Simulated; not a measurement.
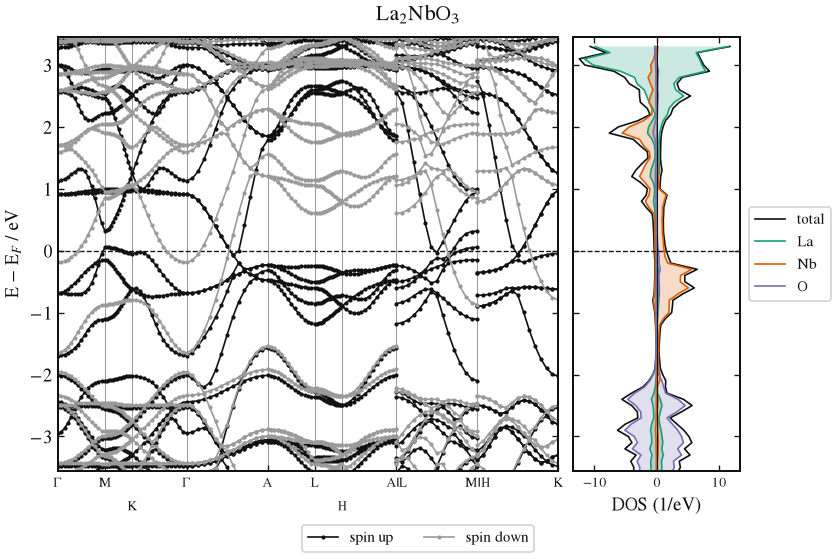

Band structure and density of states. Energies are counted from the Fermi level. The partial curves are projected on Löwdin-orthogonalised atomic shells. Spin-down states are drawn negative.

System: La₂NbO₃, space group P6/mmm, 6 atoms in the cell.

Space group P6/mmm (No. 191). a = 6.440 Å, b = 6.440 Å, c = 3.252 Å, α = 90.00°, β = 90.00°, γ = 120.00°
| atom | site | symmetry | x | y | z |
| --- | --- | --- | --- | --- | --- |
| La | 2c | -6m2 | 0.3333 | 0.6667 | 0.0000 |
| Nb | 1a | 6/mmm | 0.0000 | 0.0000 | 0.0000 |
| O | 3g | mmm | 0.5000 | 0.0000 | 0.5000 |

Method: DFT PBE, scalar-relativistic, plane waves, PAW, spin-polarised, 6×6×12 k mesh, 420 eV cutoff, Gaussian smearing of 0.1 eV.

Metal, semiconductor or insulator?

Answer. A metal: bands cross the Fermi level along this path.

Which levels at A lie nearest to the Fermi level?

Answer. At A the nearest levels lie 0.23 eV below and 1.20 eV above the Fermi level.

The structure is an invented one, so it need not be a known or stable phase.

Cost: the run behind this (6 atoms in its input, 3 SCF iterations) needed 97 s (wall time) on one thread of Arm Neoverse V2, with a peak memory of 0.78 GiB. The host was shared with other jobs. The program was a development build.
